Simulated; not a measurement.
# Structure of BN

BN (space group R3m, No. 160), with a = 2.489 Å and c = 9.669 Å. The picture shows the structure after relaxing cell and atoms with LDA.

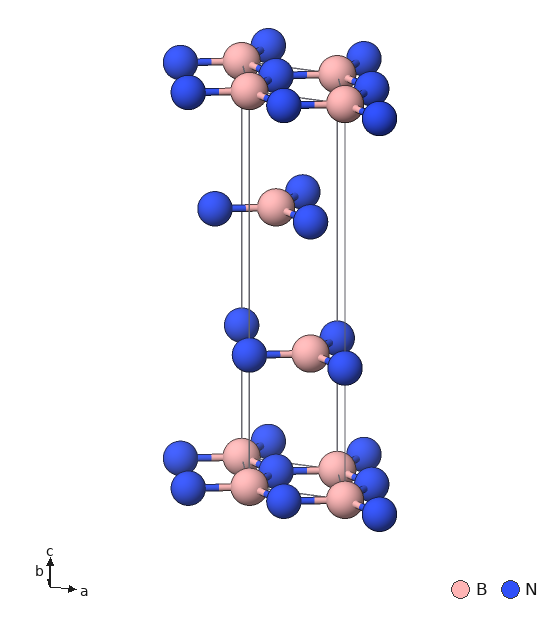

The frame is the conventional cell. Atoms beyond the cell are drawn where they complete the neighbours of those inside.

**How many N atoms surround each B, and how are they arranged?** Three N, in a flat triangle, 1.44 Å away.

**And seen from N: to which atoms is it bound?** To three B.

**Which formula do these two numbers give?** Each B has 3 bonds to N and each N has 3 to B, so there is 3/3 = 1 N for each B: BN.

Cost of the run (cell relaxation, LDA, BN, 2 atoms, k-mesh 12×12×12, cutoff 420 eV): 43 s of wall time on 2 threads of Arm Neoverse V2, shared host.
